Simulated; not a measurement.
# Charge state +1 of V_C in SiC (F-43m), part 2 of 2

Wanted: the geometry of V_C at charge +1 in SiC (F-43m), and the states that it brings. We take a cell of 54 host atoms with 1 C taken out.

Plane-wave PAW DFT, r2SCAN; relaxation and single points of a defect supercell at fixed charge in a uniform background.

So far: The structure; Geometry, r2SCAN.

## (2) Geometry, r2SCAN (continued)

Level of this step: plane-wave PAW DFT, r2SCAN; relaxation of all atoms of a defect supercell at fixed charge in a uniform background; PAW set soft_1.

Relaxation path:

| step | energy less that of the first step (eV) | largest force component (eV/Å) |
| --- | --- | --- |
| 1 | 0.0000 | 2.2286 |
| 2 | -1.4195 | 1.0065 |
| 3 | -1.8597 | 0.0620 |
| 4 | -1.8619 | 0.0470 |
| 5 | -1.8621 | 0.0315 |
| 6 | -1.8623 | 0.0190 |
| 7 | -1.8623 | 0.0190 |

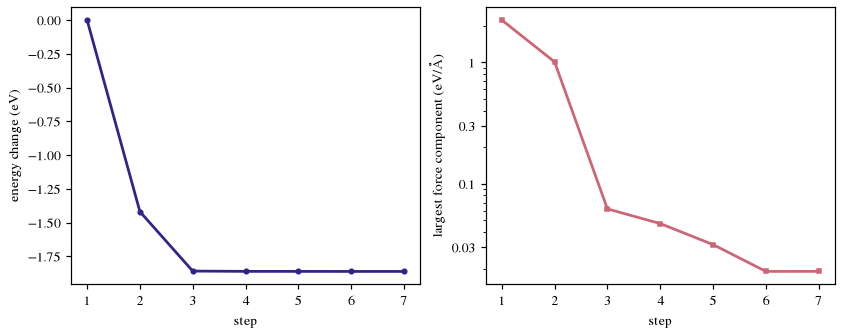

Energy and largest force along the relaxation.

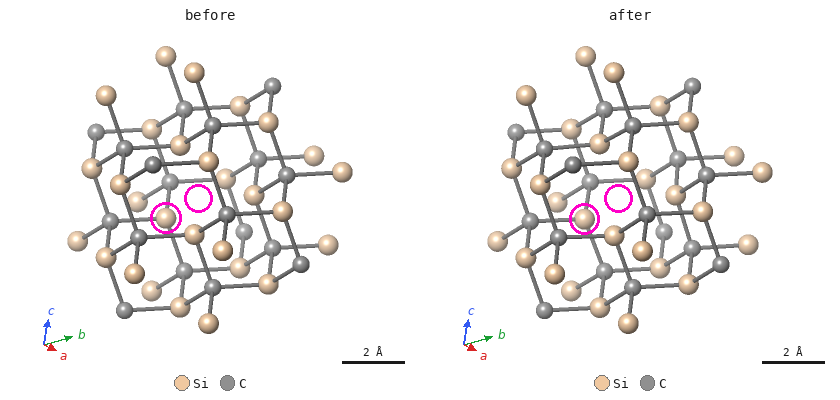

Before and after: the atoms that start within 5 Å of the centre. Si27, which moves most, is ringed if it is among them. A ring with no atom in it marks the empty centre.

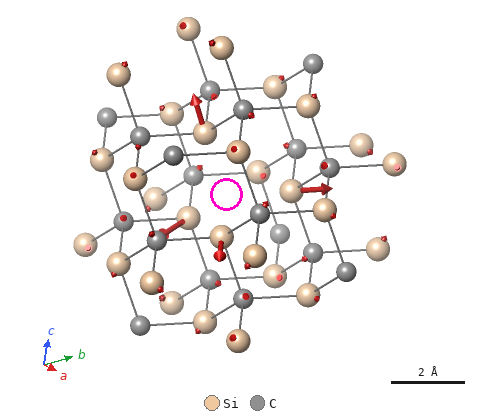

Displacements in the relaxation from the typed sites near the centre, exaggerated, the mean shift taken out; the longest in the cell stands for 0.08 Å. A ring marks the centre wherever it is empty.

The atoms that moved most (Å, from the sites as typed, ahead of the random displacement, the mean shift of all atoms taken out):

| atom | dx | dy | dz | length |
| --- | --- | --- | --- | --- |
| Si27 | -0.046 | -0.048 | -0.045 | 0.081 |
| Si44 | -0.031 | 0.036 | 0.034 | 0.059 |
| Si28 | 0.035 | 0.035 | -0.031 | 0.058 |
| Si32 | 0.034 | -0.031 | 0.034 | 0.057 |
| Si9 | -0.012 | -0.001 | -0.001 | 0.012 |
| Si21 | -0.001 | -0.012 | -0.001 | 0.012 |
| Si25 | -0.001 | -0.001 | -0.012 | 0.012 |
| C45 | 0.012 | -0.001 | -0.001 | 0.012 |

The largest force component ends at 0.0190 eV/Å, within the tolerance of 0.02 eV/Å. The energy fell by 1.86 eV, counted from the randomly displaced start.

Neighbours of the ideal centre at the end:

| atom | distance (Å) |
| --- | --- |
| Si32 | 1.945 |
| Si44 | 1.947 |
| Si28 | 1.947 |
| Si27 | 1.960 |
| C22 | 3.072 |
| C10 | 3.072 |
| C26 | 3.073 |
| C43 | 3.075 |
| C16 | 3.076 |
| C31 | 3.076 |
| C12 | 3.077 |
| C24 | 3.077 |
| C39 | 3.077 |
| C33 | 3.084 |
| C45 | 3.085 |
| C29 | 3.086 |

## (3) Single point

This run also reports how far each state near the gap is spread, and the spin density at the nuclei.

File qp1_M1.point/input.yaml:

```yaml
crystal:
  checkpoint: "../qp1_M1.relax.run"
  host: checkpoint
total_charge: 1
basis:
  ecutwfc: 500
  xc_grid: 2
hamiltonian:
  xc: r2scan
  pseudopotentials: { kind: paw, paw: { folder: soft_1 } }
kpoints:
  mp_grid: { grid: [2, 2, 2], shift: [0.5, 0.5, 0.5] }
magnetization:
  spin_polarized: true
  initial_magnetization: 1
  spin_locking: { lock_magnetization: hard }
scf:
  occupations: { method: fixed }
  max_iter: 100
output:
  forces: true
  eigenvalues: true
  charged_corrections:
    epsilon: 7.06
    static_epsilon: 10.43
    defect_position: [0.416667, 0.416667, 0.416667]
  eigenstates: { localisation: true }
  populations: true
  efg: {}
checkpoint:
  read: "../qp1_M1.relax.run"
  write: "../qp1_M1.point.run"
  compress: false
  write_wavefunctions: false
  write_every: 100000
```

Launch:

```bash
> dft run input.yaml --threads 4 --pin off --max-ram 7536MiB --backend cpu --events-out ev --progress --plain --runs-dir out
```

Numbers of over 12 decimals in the logs are rounded to 6 here.

The log of the run:

```text
[...]
crystal.checkpoint: the structure is that of <dir>, a `relax` run, at its step 7: its result, under r2scan at a charge of 1 e; 53 atoms read, 0 with a starting moment; crystal.structure_sha256 for this input is
[...]
Crystal: 53 atoms, lattice volume = 558.142 Å³
Basis set: ecut = 500 eV, 14163 PW (Γ), exchange–correlation on 144×144×144 points (8 copies of the dense FFT grid, shifted against one another)
Bands: 159, of which v1, the nominal top of the filled ones, is band 106 counted from 1 (105 counted from 0)
Symmetry: 1 space group operations
[...]
k-points: 4 of 8 (time reversal used)
[...]
Stability of the state it starts from, as read at its close in the collinear treatment: not read, because the mixer in use, unlike msr1, does not test its closes by its own steps (another_mixer); its run was given moments
Starting moments: Σ|m| = 1 μB on 53 of 53 sites; this step starts from the density that it was given
[...]
SCF iter   1: F=—  HF=-23820.324823 eV  |F-HF|=—  |Δ(HF+E_count)|=         —  Δρ=5.02e-7 (↑4.53e-7 ↓5.02e-7)  dr2=4.46e-9  dr2_τ=1.29e-11  dr2_m=4.08e-11  M=1.000 μB ∫|m|=1.114 μB  β_m=1.20  ethr=6.71e-12  ⟨swp⟩=3.5  Hψ=2982  notcnv=0
[...]
SCF iter   2: F=-23820.324823 eV  HF=-23820.324823 eV  |F-HF|=1.48e-9  |Δ(HF+E_count)|=   1.55e-9  Δρ=3.72e-7 (↑3.49e-7 ↓3.72e-7)  dr2=2.53e-9  dr2_τ=7.49e-12  dr2_m=1.49e-11  M=1.000 μB ∫|m|=1.114 μB  ethr=2.11e-12  ⟨swp⟩=3.0  Hψ=2061  notcnv=0
SCF 1 converged in 2 iterations: F = -23820.324823 eV  dr2 = 2.53e-9
[...]
this state was not tested for a lower state beside it, because the mixer in use, unlike msr1, does not test its closes by its own steps (another_mixer; see scf.mixing.algorithm and scf.lower_state_search)
SCF converged after 2 iterations
Magnetization: 1.0000 μB (106.0000 up, 105.0000 down)
Absolute magnetization: 1.1173 μB (∫|ρ↑−ρ↓|, with the PAW one-centre terms)
[...]
Per-site moments (μB) at R_I (Å): [(0.000489674, 0.777593), (0.000823818, 0.775545), (0.00676142, 0.775545), [... 50 left out ...]
Free energy (F): -23820.324823 eV
[...]
Internal energy: -23820.324823 eV  (E = F + TS)
E sigma→0 (E₀):  -23820.324823 eV
Fermi energy:    11.237049 (↑ 11.237049, ↓ 8.988742) eV
[...]
--- Forces (eV/Å), atoms counted from 1 ---
  atom   1  Si     0.00155201     0.00140938     0.00085965
  atom   2  C     -0.00038213    -0.00059855    -0.00060642
  [... 7 atoms left out ...]
  atom  10  C     -0.00305217    -0.00495833    -0.00157409
  [... 5 atoms left out ...]
  atom  16  C      0.00060228    -0.00238132     0.00169480
  [... 5 atoms left out ...]
  atom  22  C     -0.00707180    -0.00223270    -0.00238477
  [... 3 atoms left out ...]
  atom  26  C     -0.00320895    -0.00156193     0.00171321
  atom  27  Si     0.01112334     0.01310679    -0.00683325
  atom  28  Si    -0.00615155     0.00841061     0.01041617
  [... 2 atoms left out ...]
  atom  31  C     -0.00174765     0.00105412    -0.00024597
  atom  32  Si     0.00124913     0.00457194    -0.00954659
  [... 10 atoms left out ...]
  atom  43  C     -0.00356448     0.00103770     0.00089447
  atom  44  Si     0.00511935    -0.01908416     0.00075955
  [... 9 atoms left out ...]
  max |Σ_I F_I| component: 4.54e-3 eV/Å
--- PAW observables at the nuclei: V_zz in 10²¹ V/m², potentials from the cell's mean, atoms counted from 1 ---
  [... 18 lines on atoms farther from the defect left out ...]
  atom  10  C  V_zz =    +0.745891   η = 0.4705   by run symmetry: allowed
            electrostatic potential = -418.165491 V   contact ρ = 865.646822 e/Å³   contact ρ_s (e/Å³): all electrons +0.092809, valence +0.097065
  [... 10 lines on atoms farther from the defect left out ...]
  atom  16  C  V_zz =    +0.838933   η = 0.3252   by run symmetry: allowed
[...]
atom  22  C  V_zz =    +0.755173   η = 0.4672   by run symmetry: allowed
[...]
atom  26  C  V_zz =    +0.741040   η = 0.4709   by run symmetry: allowed
[...]
atom  27  Si V_zz =    +6.011026   η = 0.0078   by run symmetry: allowed
[...]
atom  28  Si V_zz =    +5.462336   η = 0.0095   by run symmetry: allowed
[...]
atom  31  C  V_zz =    +0.838821   η = 0.3246   by run symmetry: allowed
[...]
atom  32  Si V_zz =    +5.501717   η = 0.0138   by run symmetry: allowed
[...]
atom  43  C  V_zz =    +0.839045   η = 0.3308   by run symmetry: allowed
[...]
atom  44  Si V_zz =    +5.487459   η = 0.0096   by run symmetry: allowed
[...]
--- Charged-cell corrections in eV (Makov–Payne, q = +1.000 e, ε = 7.060 of the electrons, 10.430 with the ions) ---
[...]
E_corr1          = +0.357746  (monopole, q²α_M/2εL)
  F Makov-Payne    = n/a  (the rows are of the electrons' constant alone; dft place-levels tells what screens the charge)
[...]
--- Band table (eV; the first three rows and the last of 8) ---
[...]
[... further k-points left out ...]
--- Löwdin populations: 53 sites ---
  site symbol       q [e]    m [muB]
     0     Si      2.9329     0.0003
     1      C      4.9644     0.0016
  [... 7 atoms left out ...]
     9      C      4.9377     0.0090
  [... 5 atoms left out ...]
    15      C      4.9355    -0.0015
  [... 5 atoms left out ...]
    21      C      4.9374     0.0086
  [... 3 atoms left out ...]
    25      C      4.9380     0.0092
    26     Si      3.1560     0.1495
    27     Si      3.1827     0.2052
  [... 2 atoms left out ...]
    30      C      4.9357    -0.0015
    31     Si      3.1816     0.2015
  [... 10 atoms left out ...]
    42      C      4.9354    -0.0016
    43     Si      3.1818     0.2041
  [... 9 atoms left out ...]
  spilling = 0.010154 (of n_electrons = 211.000000)
```

It took 66 s on 4 threads of Intel Xeon Platinum 8175M at 2.50GHz (Skylake/Cascade Lake), shared host; peak memory 2.7 GiB.

States next to the filling edge at the first k-point, on the run's own zero (eigenstates.tsv). The participation number counts the atoms that a state is spread over, of 53; bands count from 0.

| spin | band | energy (eV) | occupation | participation | largest share on | share |
| --- | --- | --- | --- | --- | --- | --- |
| down | 99 | 8.335 | 1.00 | 37.9 | C12 | 0.04 |
| down | 100 | 8.420 | 1.00 | 36.9 | C53 | 0.05 |
| down | 101 | 8.492 | 1.00 | 37.0 | C49 | 0.05 |
| down | 102 | 8.492 | 1.00 | 37.0 | C41 | 0.04 |
| down | 103 | 8.988 | 1.00 | 33.3 | C49 | 0.05 |
| down | 104 | 8.989 | 1.00 | 33.3 | C18 | 0.05 |
| down | 105 | 11.674 | 0.00 | 10.6 | Si27 | 0.26 |
| down | 106 | 12.060 | 0.00 | 35.4 | Si32 | 0.09 |
| down | 107 | 12.062 | 0.00 | 35.6 | Si28 | 0.09 |
| down | 108 | 12.294 | 0.00 | 45.4 | Si27 | 0.06 |
| down | 109 | 12.432 | 0.00 | 20.7 | Si32 | 0.15 |
| up | 100 | 8.403 | 1.00 | 34.7 | C53 | 0.06 |
| up | 101 | 8.478 | 1.00 | 36.7 | C49 | 0.05 |
| up | 102 | 8.479 | 1.00 | 36.7 | C41 | 0.05 |
| up | 103 | 8.974 | 1.00 | 32.8 | C49 | 0.05 |
| up | 104 | 8.974 | 1.00 | 32.8 | C18 | 0.05 |
| up | 105 | 11.237 | 1.00 | 8.4 | Si27 | 0.30 |
| up | 106 | 11.734 | 0.00 | 10.7 | Si32 | 0.25 |
| up | 107 | 11.737 | 0.00 | 10.8 | Si28 | 0.21 |
| up | 108 | 12.189 | 0.00 | 45.4 | Si32 | 0.05 |
| up | 109 | 12.190 | 0.00 | 45.4 | Si28 | 0.05 |
| up | 110 | 12.238 | 0.00 | 47.7 | Si27 | 0.05 |

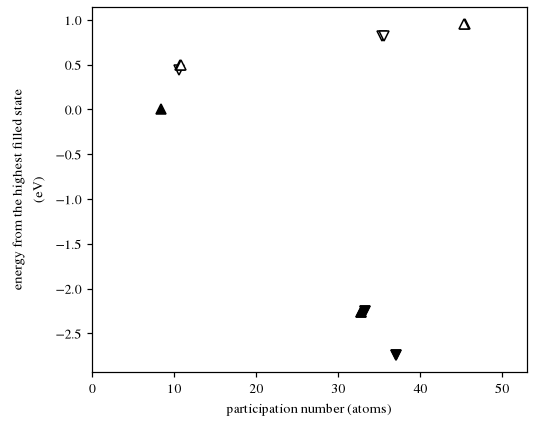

States next to the filling edge at the first k-point: energy against spread. Filled marks are occupied, open marks empty; triangles up and down are the spins.

Valence electrons by atom (Löwdin), nearest atoms first, with the excess over far atoms of the same element, which can also hold differences between inequivalent host sites (the log counts sites from 0):

| atom | distance from the centre (Å) | electrons | excess |
| --- | --- | --- | --- |
| Si32 | 1.95 | 3.182 | 0.247 |
| Si44 | 1.95 | 3.182 | 0.247 |
| Si28 | 1.95 | 3.183 | 0.248 |
| Si27 | 1.96 | 3.156 | 0.221 |
| C22 | 3.07 | 4.937 | -0.026 |
| C10 | 3.07 | 4.938 | -0.026 |
| C26 | 3.07 | 4.938 | -0.026 |
| C43 | 3.08 | 4.935 | -0.028 |

The largest moments in the atoms' spheres: Si28 0.04, Si44 0.04, Si32 0.04, Si27 0.03, C29 0.01, C45 0.01 μB.

Contact couplings A = (2/3) μ0 ge μB gN μN ρs / (2S h), for each element's most abundant magnetic isotope:

| atom | isotope | distance from the centre (Å) | contact spin density (e/Å³) | A (MHz) |
| --- | --- | --- | --- | --- |
| Si28 | 29Si | 1.95 | 1.73 | -228.0 |
| Si44 | 29Si | 1.95 | 1.72 | -226.6 |
| Si32 | 29Si | 1.95 | 1.71 | -224.6 |
| Si27 | 29Si | 1.96 | 1.36 | -178.7 |
| Si7 | 29Si | 4.75 | 0.421 | -55.5 |
| Si3 | 29Si | 4.75 | 0.420 | -55.3 |
| Si19 | 29Si | 4.75 | 0.420 | -55.3 |
| Si25 | 29Si | 4.74 | 0.290 | -38.1 |
| Si9 | 29Si | 4.74 | 0.289 | -38.0 |
| Si21 | 29Si | 4.75 | 0.286 | -37.7 |

From the caveats of place-levels on the r2SCAN run of this state at a 2×2×2 shifted mesh, each cut to its opening words:

- charge +1 (1 μB): it parts from the run at its places by a charge that spreads by about 1.3 Å along one vector (1.3 Å or more is wide), by its potential at epsilon 7.06, taken [...]
- charge +1 (1 μB): its alignment with the host at atomic sites is doubtful: the mean over the far sites moves by -0.1442 eV from their farther parts to their nearer, more than [...]
- charge +1 (1 μB): filled levels lie above empty ones at the fixed electron count
- charge +1 (1 μB): flagged: stability check not made

## (4) Results

```
charge                                                                 : +1
total moment                                                           : 1.00 μB, locked in the input
energy gained in the first finished relaxation of this state as set up : 1.86 eV, from the randomly displaced start
largest displacement from the ideal sites                              : 0.08 Å
atoms nearest to the centre                                            : Si 1.95, Si 1.95, Si 1.95, Si 1.96, C 3.07, C 3.07, C 3.07, C 3.08, C 3.08, C 3.08, C 3.08, C 3.08, C 3.08, C 3.08 Å
correction by place-levels, image charge and alignment (r2SCAN)        : 0.02 eV
states at the filling edge                                             : highest filled above lowest empty
```

What this shows: At charge +1 the cell relaxes by 1.86 eV from its start (a figure that depends in part on that start) in its first finished relaxation; after the last one (r2SCAN) atoms stand up to 0.08 Å from the ideal sites. place-levels (r2SCAN) holds charge +1 at 1 μB, and puts (+2/+1) at 1.17 eV and (+1/0) at 1.69 eV above the valence top, with a gap of 1.71 eV. The energy fell by 1.862 eV from the randomly displaced start; against the sites as typed, Si27 ends farthest off, by 0.08 Å, once the mean shift is taken out. Against a neutral run at the same places, place-levels reads the difference in charge as narrow (1.31 Å where it is widest against the cell, wide from 1.31 Å); the carrier so read can be that of either run. Under r2SCAN at a 2×2×2 shifted mesh, the highest filled level lies above the lowest empty one, over k-points or spin channels, which fixed occupations don't describe. Keep in mind: r2SCAN makes the gap too small and tends to spread out bound carriers.

[Logs are printed without paths, hosts, clocks, repeated set-up lines and the standing remarks that a program may print on its own settings, such as how far it seeks lower states.]

[Hosts, paths, dates, database ids (printed as entryN), source tags and the programs' standing remarks are cut or masked in the printed files.]

[A defect's name tells the site on which it was built; relaxed atoms can leave that site.]

[For some hosts the program warned that the k-mesh of the response run may be too coarse for force constants and the static dielectric constant; such warnings are not shown here.]
